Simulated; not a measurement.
# CHSi (doublet): trial inputs and their diagnosis

3 inputs are run for CHSi (doublet) as typed; the log has to tell whether the result can be used and what must change.

Method: the settings change from run to run; program: unnamed code, Gaussian basis.

14 further runs of the same task are left out: 5 that didn't finish, 9 set aside as unsound or not needed.

## 1. The system

The geometry is a PBE0/def2-TZVP stationary point (not a proven minimum) of the parent state, kept for this charge and spin.

3 atoms, charge 0, spin multiplicity 2.

Atoms are counted from 1 here; the program's logs count them from 0.

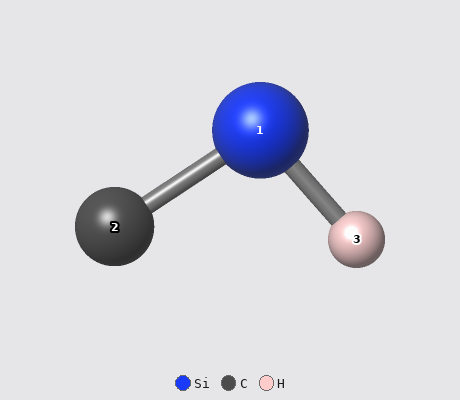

The structure; silicon blue, carbon dark grey, hydrogen pink; atoms are numbered from 1 in the order of the file.

## 2. Attempt 1

The input, in.yaml:

```yaml
crystal:
  periodic: [false, false, false]
  atoms:
    - {symbol: Si, position_ang: [0.000000, -0.083231, 0.527232]}
    - {symbol: C, position_ang: [0.000000, 0.076222, -1.305753]}
    - {symbol: H, position_ang: [0.000000, 1.410897, 0.868536]}
basis:
  gaussian: {orbitals: def2-SVP}
magnetization: {spin_polarized: false, initial_magnetization: 1}
correlation: {method: fic_mrcisd_q_relaxed, electrons: outside_noble_gas, active_space: {window: {electrons: 1, orbitals: 2}, states: [{multiplicity: 2, weights: [1, 1, 0.5, 1]}], root: 3}}
accuracy: high
```

The run is started by

```
$ dft run in.yaml --threads 1 --pin off --events-out ev --progress --plain --max-ram 2393MiB
```

Log:

```text
Functional definition: HF
  name "HF"
  cite "Fock, Z. Phys. 61, 126 (1930) doi:10.1007/BF01340294"
  parent pbe
  exchange = exact_x
  correlation = 0
703 factors; integrals over basis functions are off by at most 4.0e-9 eV
mean field evaluation 1: about -8897.0972 eV, gradient 1.1e1 eV
mean field evaluation 2: about -8897.1018 eV, gradient 1.1e1 eV
mean field evaluation 4: about -8898.0105 eV, gradient 2.9e0 eV
mean field evaluation 8: about -8898.3630 eV, gradient 4.3e-1 eV
mean field evaluation 16: about -8898.3708 eV, gradient 3.9e-8 eV
mean field evaluation 32: about -8895.6225 eV, gradient 6.8e0 eV
mean field evaluation 64: about -8896.2514 eV, gradient 1.2e1 eV
mean field evaluation 96: about -8898.8606 eV, gradient 1.7e0 eV
mean field evaluation 128: about -8897.7552 eV, gradient 8.2e-1 eV
mean field evaluation 160: about -8898.3661 eV, gradient 5.8e-2 eV
mean field -8898.92308007 eV, -327.0293912858 hartree, gradient 1.2e-8 eV, S^2 0.750000; 13 other end points of the search recorded, 0 dependent functions left out
reference -8898.92308007 eV, -327.0293912858 hartree; 11, 10 occupied and 26, 27 virtual orbitals, 703 factors
Error: 4 states are sought, and the space of determinants holds 2 states of this symmetry and spin
```

Run time: 0.84 s. Hardware: 1 thread of Arm Neoverse V2, shared host.

What is wrong: The run stopped with an error. It says: «4 states are sought, and the space of determinants holds 2 states of this symmetry and spin». Cure: ask for fewer states or enlarge the space.

## 3. Attempt 2

The input, in.yaml:

```yaml
crystal:
  periodic: [false, false, false]
  atoms:
    - {symbol: Si, position_ang: [0.000000, -0.083231, 0.527232]}
    - {symbol: C, position_ang: [0.000000, 0.076222, -1.305753]}
    - {symbol: H, position_ang: [0.000000, 1.410897, 0.868536]}
basis:
  gaussian: {orbitals: 6-31G, point_charges: [{charge: 1.00, position_ang: [4.359, 0.069, -0.337]}]}
correlation: {method: fic_mrcisd_q, electrons: outside_noble_gas, active_space: {window: {electrons: 3, orbitals: 3}}}
magnetization: {spin_polarized: true, initial_magnetization: 1}
```

Same command.

Log:

```text
Error: invalid value for `correlation.active_space`: it starts from restricted Hartree–Fock orbitals; set hamiltonian.xc: hf without magnetization.spin_polarized
```

It took 0.03 s on 1 thread of Arm Neoverse V2, shared host.

What is wrong: The run was refused. An active space is asked on unrestricted orbitals. Fix: drop spin_polarized: true.

## 4. Attempt 3

The input, in.yaml:

```yaml
crystal:
  periodic: [false, false, false]
  atoms:
    - {symbol: Si, position_ang: [0.000000, -0.083231, 0.527232]}
    - {symbol: C, position_ang: [0.000000, 0.076222, -1.305753]}
    - {symbol: H, position_ang: [0.000000, 1.410897, 0.868536]}
basis:
  gaussian: {orbitals: 6-31G}
magnetization: {spin_polarized: false, initial_magnetization: 1}
hamiltonian: {xc: r2scan}
correlation: {method: fic_mrcisd_q, electrons: outside_noble_gas, active_space: {window: {electrons: 3, orbitals: 3}}}
```

Same command.

Log:

```text
Error: invalid value for `correlation.active_space`: it starts from restricted Hartree–Fock orbitals; set hamiltonian.xc: hf without magnetization.spin_polarized
```

It took 0.03 s on 1 thread of Arm Neoverse V2, shared host.

**Diagnosis.** The run was refused. An active space is asked on a functional's orbitals. Fix: start from Hartree-Fock.

## 5. Summary

| attempt | level | ended | cause | time |
| --- | --- | --- | --- | --- |
| 1 | MRCISD+Q(relaxed)(1,2)/def2-SVP | stopped by an error | 4 states are sought, and the space of determinants holds 2 states of this symmetry and spin | 0.84 s |
| 2 | MRCISD+Q(3,3)/6-31G | refused | an active space is asked on unrestricted orbitals | 0.03 s |
| 3 | MRCISD+Q(3,3)/6-31G | refused | an active space is asked on a functional's orbitals | 0.03 s |

1 stopped by an error, 2 refused.
